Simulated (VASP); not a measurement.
# ZrFe2: magnetic orders, part 2 of 3

Is ZrFe2 a ferromagnet or an antiferromagnet at this level? The start is a cell from a database of measured crystal structures.

VASP 6.6.1, plane waves and PAW; the level of theory is named at each step.

Still holding for the runs below: The magnetic state follows from one typed start and may not be the lowest. The k-mesh is coarse for a metal.

So far, largest spin moment in the PAW sphere (μB): step 2 (relax in the ferromagnetic state) 1.62. The relaxed cell has a = 6.905 Å (conventional setting).

**3. Magnetic order, start order fm, signs ++++**

This step: PBEsol, spin-polarised, from parallel moments; plane waves and PAW (Zr_sv, Fe) (VASP 6.6.1).

Each run starts from other signs of the moments at the same geometry and cutoff; gentle mixing helps it keep them. Any wave vector in a name is a fraction of the reciprocal vectors of the first cell as typed.

Contents of INCAR:

```
SYSTEM = ZrFe2
PREC = Accurate
ENCUT = 350
EDIFF = 1E-06
NELM = 150
ISMEAR = 1
SIGMA = 0.1
LREAL = .FALSE.
ALGO = Normal
GGA = PS
NBANDS = 42
ISPIN = 2
MAGMOM = 0 0 3 3 3 3
LASPH = .TRUE.
LMAXMIX = 4
LORBIT = 11
LWAVE = .FALSE.
LCHARG = .TRUE.
KPAR = 2
AMIX = 0.2
BMIX = 1E-04
AMIX_MAG = 0.8
BMIX_MAG = 1E-04
```

Contents of POSCAR:

```
ZrFe2
1.0
    0.0000000000      3.4524491449      3.4524491449
    3.4524491449      0.0000000000      3.4524491449
    3.4524491449      3.4524491449      0.0000000000
Zr Fe
2 4
Direct
    0.7500000000      0.7500000000      0.7500000000
    0.5000000000      0.5000000000      0.5000000000
    0.1250000000      0.6250000000      0.1250000000
    0.1250000000      0.1250000000      0.6250000000
    0.6250000000      0.1250000000      0.1250000000
    0.1250000000      0.1250000000      0.1250000000
```

Contents of KPOINTS:

```
Automatic mesh
0
Gamma
4 4 4
0 0 0
```

The projector-augmented-wave data sets are Zr_sv and Fe (PBE family, release 64).

Launch:

```sh
$ mpirun -np 2 vasp_std
```

The program printed:

```text
[banner, memory and clock lines left out]
running    2 mpi-ranks, on    1 nodes
 distrk:  each k-point on    1 cores,    2 groups
 distr:  one band on    1 cores,    1 groups

 POSCAR found type information on POSCAR ZrFe
 POSCAR found :  2 types and       6 ions
 [... a notice as in an earlier step ...]

 LDA part: xc-table for (Slater+PW92), standard interpolation
 POSCAR, INCAR and KPOINTS ok, starting setup
 FFT: planning ... GRIDC
 FFT: planning ... GRID_SOFT
 FFT: planning ... GRID
 WAVECAR not read
 entering main loop
       N       E                     dE             d eps       ncg     rms          rms(c)
DAV:   1     0.523726397993E+03    0.52373E+03   -0.19359E+04  1344   0.120E+03
DAV:   2    -0.745513966773E+01   -0.53118E+03   -0.50542E+03  1356   0.372E+02
DAV:   3    -0.571396550693E+02   -0.49685E+02   -0.44605E+02  1818   0.125E+02
DAV:   4    -0.627980153981E+02   -0.56584E+01   -0.56084E+01  2314   0.318E+01
DAV:   5    -0.630363608545E+02   -0.23835E+00   -0.23828E+00  1976   0.580E+00    0.392E+01
DAV:   6    -0.612261098702E+02    0.18103E+01   -0.28436E+01  1914   0.641E+01    0.197E+01
DAV:   7    -0.568920939847E+02    0.43340E+01   -0.94892E+00  1830   0.319E+01    0.166E+01
DAV:   8    -0.557431250203E+02    0.11490E+01   -0.63201E+00  1804   0.180E+01    0.377E+00
DAV:   9    -0.557400957910E+02    0.30292E-02   -0.29618E-01  2114   0.341E+00    0.280E+00
DAV:  10    -0.557324590447E+02    0.76367E-02   -0.20028E-02  1832   0.129E+00    0.220E+00
DAV:  11    -0.557175066619E+02    0.14952E-01   -0.32697E-02  2044   0.138E+00    0.698E-01
DAV:  12    -0.557156907312E+02    0.18159E-02   -0.71454E-03  1950   0.102E+00    0.204E-01
DAV:  13    -0.557156072513E+02    0.83480E-04   -0.14852E-03  1638   0.296E-01    0.993E-02
DAV:  14    -0.557155550078E+02    0.52243E-04   -0.23953E-04  1976   0.107E-01    0.497E-02
DAV:  15    -0.557155746266E+02   -0.19619E-04   -0.62859E-05  2318   0.534E-02    0.261E-02
DAV:  16    -0.557155764097E+02   -0.17831E-05   -0.64166E-06  1716   0.186E-02    0.177E-02
DAV:  17    -0.557155801627E+02   -0.37529E-05   -0.92433E-06  1892   0.222E-02    0.133E-02
DAV:  18    -0.557155798276E+02    0.33512E-06   -0.48885E-07   758   0.751E-03
   1 F= -.55715580E+02 E0= -.55716645E+02  d E =0.319497E-02  mag=     5.3506
```

Elapsed: 21 s, on 2 MPI ranks of AMD EPYC 9R45, shared host; peak memory 0.33 GiB; 41 s of CPU time.

Parts of OUTCAR (step 3):

```text
  LATTYP: Found a face centered cubic cell.
 ALAT       =     6.9048982898

 Found      8 irreducible k-points:

   k-points           NKPTS =      8   k-points in BZ     NKDIM =      8   number of bands    NBANDS=     42

   dimension x,y,z NGX =    30 NGY =   30 NGZ =   30
   dimension x,y,z NGXF=    60 NGYF=   60 NGZF=   60

   ENCUT  =  350.0 eV  25.72 Ry    5.07 a.u.   7.45  7.45  7.45*2*pi/ulx,y,z

   NELECT =      56.0000    total number of electrons

 E-fermi :   8.3719

 spin component 1
 k-point     1 :       0.0000    0.0000    0.0000
  band No.  band energies     occupation
    ...
     27       7.3042      1.00000
     28       7.3042      1.00000
     29       8.0336      1.00001
     30       8.0336      1.00001
     31       8.0336      1.00001
     32       8.8181     -0.00000
     33       8.8181     -0.00000
     34       8.8181     -0.00000
     35       9.6310     -0.00000
     36       9.8722     -0.00000
    ...

 k-point     2 :       0.2500    0.0000    0.0000
  band No.  band energies     occupation
    ...
     25       7.2736      1.00000
     26       7.2894      1.00000
     27       7.2894      1.00000
     28       7.5538      1.00000
     29       7.5538      1.00000
     30       8.3920      0.33354
     31       8.4634     -0.01394
     32       8.4634     -0.01394
     33       8.8179     -0.00000
     34       9.0895     -0.00000
    ...

 k-point     3 :       0.5000    0.0000    0.0000
  band No.  band energies     occupation
    ...
     25       7.2434      1.00000
     26       7.2964      1.00000
     27       7.2964      1.00000
     28       7.5362      1.00000
     29       7.5362      1.00000
     30       8.7203     -0.00000
     31       8.7203     -0.00000
     32       8.8177     -0.00000
     33       9.3879     -0.00000
     34       9.6443     -0.00000
    ...

 k-point     4 :       0.2500    0.2500    0.0000
  band No.  band energies     occupation
    ...
     28       7.7485      1.00000
     29       7.7613      1.00000
     30       7.8196      1.00000
     31       7.8196      1.00000
     32       8.3617      0.58581
     33       9.1644     -0.00000
     34       9.2475     -0.00000
     35       9.2475     -0.00000
     36      10.0788     -0.00000
     37      10.0788     -0.00000
    ...

  Total        0.0339570      0.0339570      0.0339570      0.0000000      0.0000000      0.0000000
  in kB        0.6610408      0.6610408      0.6610408      0.0000000      0.0000000      0.0000000
  external PRESSURE =       0.6610408 kB  Pullay stress =       0.0000000 kB

  energy-cutoff  :      350.00
  volume of cell :       82.30
      direct lattice vectors                 reciprocal lattice vectors
     0.000000000  3.452449145  3.452449145    -0.144824726  0.144824726  0.144824726
     3.452449145  0.000000000  3.452449145     0.144824726 -0.144824726  0.144824726
     3.452449145  3.452449145  0.000000000     0.144824726  0.144824726 -0.144824726

 POSITION                                       TOTAL-FORCE (eV/Angst)
 -----------------------------------------------------------------------------------
      5.17867      5.17867      5.17867         0.000000      0.000000      0.000000
      3.45245      3.45245      3.45245        -0.000000     -0.000000     -0.000000
      2.58934      0.86311      2.58934         0.000000      0.000000     -0.000000
      2.58934      2.58934      0.86311         0.000000      0.000000     -0.000000
      0.86311      2.58934      2.58934         0.000000      0.000000      0.000000
      0.86311      0.86311      0.86311         0.000000      0.000000     -0.000000
 -----------------------------------------------------------------------------------
    total drift:                                0.000000      0.000000      0.000000

  FREE ENERGIE OF THE ION-ELECTRON SYSTEM (eV)
  ---------------------------------------------------
  free  energy   TOTEN  =       -55.7155798276 eV

  energy  without entropy=      -55.7187747990  energy(sigma->0) =      -55.71664482

 total charge
# of ion       s       p       d       tot
------------------------------------------
    1        2.234   6.003   1.667   9.904
    2        2.234   6.003   1.667   9.904
    3        0.541   0.575   6.259   7.375
    4        0.541   0.575   6.259   7.375
    5        0.541   0.575   6.259   7.375
    6        0.541   0.575   6.259   7.375
--------------------------------------------------
tot          6.633  14.305  28.370  49.307

 magnetization (x)
# of ion       s       p       d       tot
------------------------------------------
    1       -0.015  -0.032  -0.325  -0.372
    2       -0.015  -0.032  -0.325  -0.372
    3       -0.002  -0.037   1.657   1.617
    4       -0.002  -0.037   1.657   1.617
    5       -0.002  -0.037   1.657   1.617
    6       -0.002  -0.037   1.657   1.617
--------------------------------------------------
tot         -0.038  -0.212   5.976   5.726

[... 3 parts as in an earlier step ...]

[... 10 further parts left out ...]
```

This step gave:

* electronic cycles: 18
* free energy (TOTEN): -55.7156 eV
* energy at zero smearing: -55.7166 eV
* Fermi energy: 8.372 eV

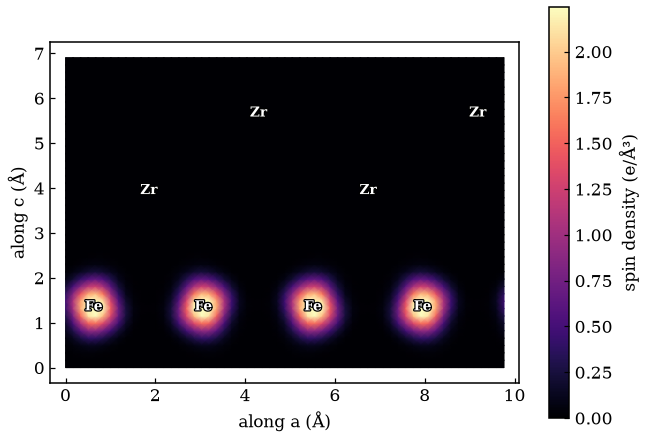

Spin density in the ac plane of a cell with a along [110], b along [-110] and c along [001] of the cube at fractional y = 0.000, with atoms of Zr and Fe within 0.2 Å of it. The map starts off the cell's origin, so that atoms lie inside it.

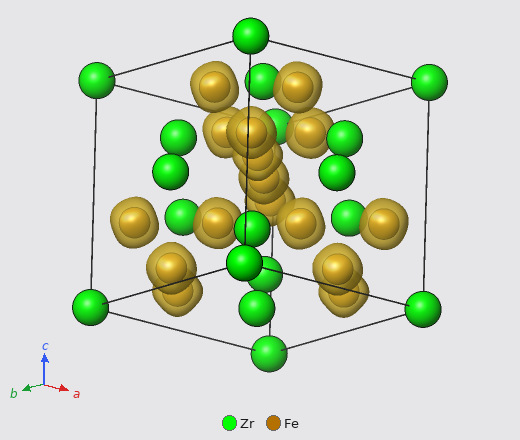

Surface of spin density = 0.25 e/Å³, which holds about 70 % of the integral of its size.

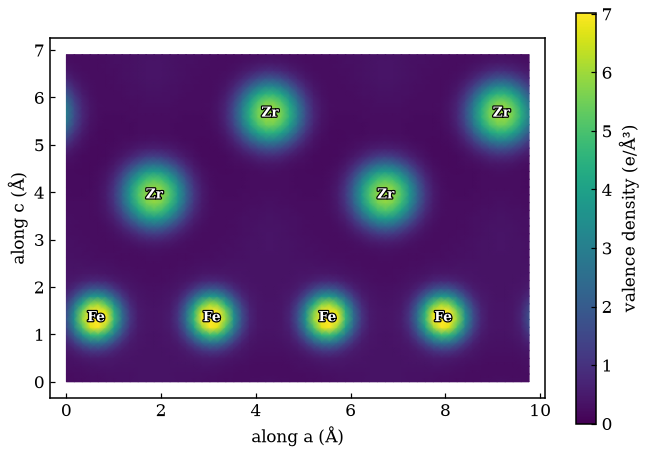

Valence density in the ac plane of a cell with a along [110], b along [-110] and c along [001] of the cube at fractional y = 0.000, with atoms of Zr and Fe within 0.2 Å of it. It is the smooth field of the valence electrons, not physical close to the nuclei. The map starts off the cell's origin, so that atoms lie inside it.

The largest moment at the end is 1.62 μB, and the moments of the cell sum to 5.35 μB.

**4. Magnetic order, start order AFM 1, signs ++--**

This step: PBEsol, spin-polarised, from moments of both signs; plane waves and PAW (Zr_sv, Fe) (VASP 6.6.1).

INCAR: that of step 3 with these lines changed.

```diff
@@ -12,3 +12,3 @@
 ISPIN = 2
-MAGMOM = 0 0 3 3 3 3
+MAGMOM = 0 0 3 3 -3 -3
 LASPH = .TRUE.
```

POSCAR is that of step 3.

KPOINTS is that of step 3.

Launch:

```sh
$ mpirun -np 2 vasp_std
```

The program printed:

```text
[... set-up lines as in an earlier step ...]
 entering main loop
       N       E                     dE             d eps       ncg     rms          rms(c)
DAV:   1     0.524678607344E+03    0.52468E+03   -0.18808E+04  2184   0.117E+03
DAV:   2    -0.628452069184E+01   -0.53096E+03   -0.50676E+03  2218   0.372E+02
DAV:   3    -0.562079986663E+02   -0.49923E+02   -0.45650E+02  2828   0.128E+02
DAV:   4    -0.633559115274E+02   -0.71479E+01   -0.70744E+01  3876   0.342E+01
DAV:   5    -0.636283391984E+02   -0.27243E+00   -0.27226E+00  3152   0.699E+00    0.408E+01
DAV:   6    -0.627702219223E+02    0.85812E+00   -0.56822E+01  3060   0.732E+01    0.229E+01
DAV:   7    -0.564634275785E+02    0.63068E+01   -0.13753E+01  2866   0.380E+01    0.167E+01
DAV:   8    -0.554906725620E+02    0.97276E+00   -0.73730E+00  2912   0.170E+01    0.516E+00
DAV:   9    -0.553614982919E+02    0.12917E+00   -0.12176E+00  3422   0.960E+00    0.248E+00
DAV:  10    -0.553610105935E+02    0.48770E-03   -0.58682E-02  2592   0.155E+00    0.266E+00
DAV:  11    -0.553605288483E+02    0.48175E-03   -0.64032E-03  3126   0.609E-01    0.233E+00
DAV:  12    -0.553557809868E+02    0.47479E-02   -0.12773E-01  3112   0.255E+00    0.312E+00
DAV:  13    -0.553337281456E+02    0.22053E-01   -0.26024E-02  3220   0.107E+00    0.248E+00
DAV:  14    -0.553292594702E+02    0.44687E-02   -0.95620E-03  3070   0.661E-01    0.151E+00
DAV:  15    -0.553270493062E+02    0.22102E-02   -0.44480E-03  2886   0.488E-01    0.760E-01
DAV:  16    -0.553266524847E+02    0.39682E-03   -0.11665E-03  3158   0.290E-01    0.432E-01
DAV:  17    -0.553264656037E+02    0.18688E-03   -0.37281E-04  2772   0.112E-01    0.150E-01
DAV:  18    -0.553264705187E+02   -0.49151E-05   -0.28659E-04  2824   0.129E-01    0.343E-02
DAV:  19    -0.553264639838E+02    0.65350E-05   -0.25306E-05  2506   0.403E-02    0.273E-02
DAV:  20    -0.553264627374E+02    0.12464E-05   -0.19123E-05  2864   0.299E-02    0.210E-02
DAV:  21    -0.553264621037E+02    0.63369E-06   -0.14483E-06  1694   0.122E-02
   1 F= -.55326462E+02 E0= -.55326100E+02  d E =-.108779E-02  mag=     0.0000
```

The job ended after 36 s (2 MPI ranks; peak memory 0.36 GiB; 70 s of CPU time).

OUTCAR, selected parts (step 4):

```text
 Found     13 irreducible k-points:

   k-points           NKPTS =     13   k-points in BZ     NKDIM =     13   number of bands    NBANDS=     42

   NELECT =      56.0000    total number of electrons

 E-fermi :   8.2596

 spin component 1
 k-point     1 :       0.0000    0.0000    0.0000
  band No.  band energies     occupation
    ...
     25       7.9447      1.00004
     26       7.9530      1.00006
     27       8.0667      1.01000
     28       8.0846      1.01643
     29       8.1704      1.01005
     30       8.4180     -0.02379
     31       8.5790     -0.00003
     32       9.3880     -0.00000
     33       9.6430     -0.00000
     34       9.6884     -0.00000
    ...

 k-point     2 :       0.2500    0.0000    0.0000
  band No.  band energies     occupation
    ...
     25       7.7608      1.00000
     26       7.7768      1.00000
     27       8.1221      1.03265
     28       8.2116      0.85862
     29       8.2242      0.77997
     30       8.5228     -0.00063
     31       8.7577     -0.00000
     32       8.8514     -0.00000
     33       9.4410     -0.00000
     34       9.4995     -0.00000
    ...

 k-point     3 :       0.5000    0.0000    0.0000
  band No.  band energies     occupation
    ...
     24       7.3644      1.00000
     25       7.6552      1.00000
     26       7.7854      1.00000
     27       8.1954      0.93792
     28       8.2311      0.73075
     29       8.3970     -0.03267
     30       8.9419     -0.00000
     31       8.9690     -0.00000
     32       9.4565     -0.00000
     33       9.5686     -0.00000
    ...

 k-point     4 :       0.2500    0.2500    0.0000
  band No.  band energies     occupation
    ...
     23       7.1004      1.00000
     24       7.5574      1.00000
     25       7.6952      1.00000
     26       7.7746      1.00000
     27       8.1179      1.03112
     28       8.2697      0.41497
     29       8.4398     -0.01436
     30       8.5341     -0.00036
     31       8.5908     -0.00001
     32       8.5939     -0.00001
    ...

  Total       -2.1322095     -3.2660202     -3.2660202      0.0000000     -0.0000000      0.0000000
  in kB      -41.5076932    -63.5795692    -63.5795692      0.0000000     -0.0000000      0.0000000
  external PRESSURE =     -56.2222772 kB  Pullay stress =       0.0000000 kB

 POSITION                                       TOTAL-FORCE (eV/Angst)
 -----------------------------------------------------------------------------------
      5.17867      5.17867      5.17867        -0.000000     -0.000000     -0.000000
      3.45245      3.45245      3.45245         0.000000      0.000000      0.000000
      2.58934      0.86311      2.58934        -0.000000     -0.000000     -0.000000
      2.58934      2.58934      0.86311        -0.000000     -0.000000     -0.000000
      0.86311      2.58934      2.58934        -0.000000     -0.000000     -0.000000
      0.86311      0.86311      0.86311        -0.000000     -0.000000     -0.000000
 -----------------------------------------------------------------------------------
    total drift:                                0.000000      0.000000      0.000000

  FREE ENERGIE OF THE ION-ELECTRON SYSTEM (eV)
  ---------------------------------------------------
  free  energy   TOTEN  =       -55.3264621037 eV

  energy  without entropy=      -55.3253743158  energy(sigma->0) =      -55.32609951

 total charge
# of ion       s       p       d       tot
------------------------------------------
    1        2.228   6.000   1.671   9.899
    2        2.228   6.000   1.671   9.899
    3        0.541   0.558   6.281   7.380
    4        0.541   0.558   6.281   7.380
    5        0.541   0.558   6.281   7.380
    6        0.541   0.558   6.281   7.380
--------------------------------------------------
tot          6.620  14.232  28.464  49.316

 magnetization (x)
# of ion       s       p       d       tot
------------------------------------------
    1        0.000   0.000   0.000   0.000
    2        0.000   0.000   0.000   0.000
    3        0.006   0.014   0.837   0.857
    4        0.006   0.014   0.837   0.857
    5       -0.006  -0.014  -0.837  -0.857
    6       -0.006  -0.014  -0.837  -0.857
--------------------------------------------------
tot          0.000   0.000   0.000   0.000

[... 7 parts as in an earlier step ...]

[... 8 further parts left out ...]
```

Numbers from this step:

```
electronic cycles       : 21
free energy (TOTEN)     : -55.3265 eV
energy at zero smearing : -55.3261 eV
Fermi energy            : 8.260 eV
```

Spin moment in the PAW sphere by atom:

| atom | spin moment in the PAW sphere (μB) |
| --- | --- |
| Zr1 | 0.000 |
| Zr2 | 0.000 |
| Fe3 | 0.857 |
| Fe4 | 0.857 |
| Fe5 | -0.857 |
| Fe6 | -0.857 |

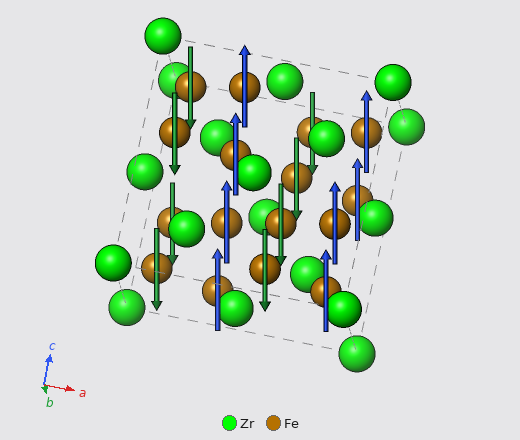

Spin moment in the PAW sphere as arrows, the longest 0.857 μB. Up and down stand for the sign. Arrows give size and sign along the axis of quantisation, drawn up and down the page. The two directions have two colours. Some periodic images of atoms are drawn too.

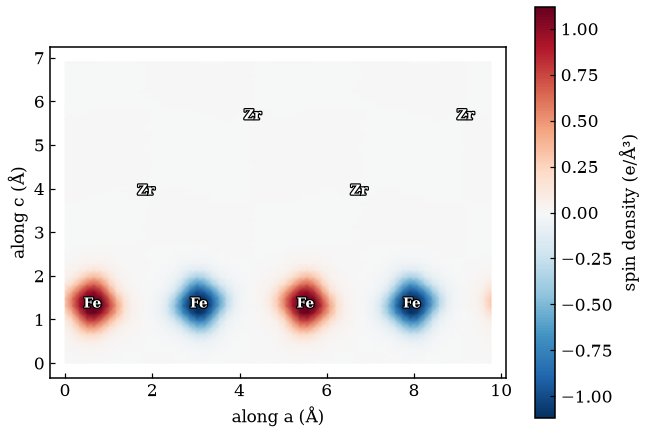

Spin density in the ac plane of a cell with a along [110], b along [-110] and c along [001] of the cube at fractional y = 0.000, with atoms of Zr and Fe within 0.2 Å of it. The map starts off the cell's origin, so that atoms lie inside it.

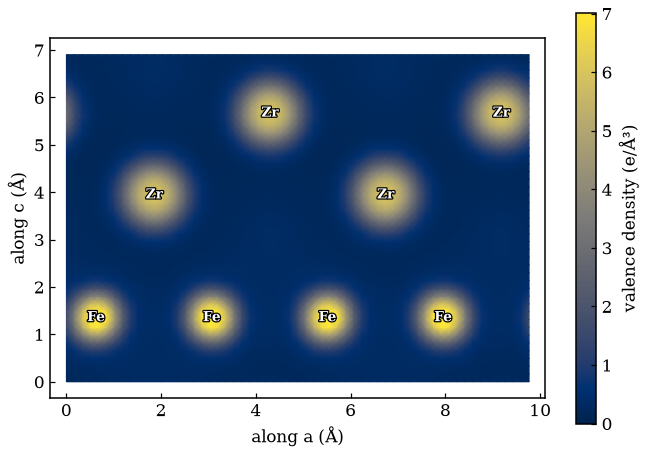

Valence density in the ac plane of a cell with a along [110], b along [-110] and c along [001] of the cube at fractional y = 0.000, with atoms of Zr and Fe within 0.2 Å of it. It is the smooth field of the valence electrons, not physical close to the nuclei. The map starts off the cell's origin, so that atoms lie inside it.

The largest moment at the end is 0.86 μB, and the moments of the cell sum to 0.00 μB.

[end of part 2 of 3]

[Lines on the potential files, build, host, timing and source positions are cut from VASP's logs without a mark.]

[Logs are printed without paths, hosts, clocks, repeated set-up lines and the standing remarks that a program may print on its own settings, such as how far it seeks lower states.]

[Hosts, paths, dates, database ids (printed as entryN), source tags and the programs' standing remarks are cut or masked in the printed files.]

[Runs that stopped without an error message from VASP are left out.]

[In band tables of VASP the shares of atoms and orbitals are scaled to a sum of 1 inside the atoms' spheres.]
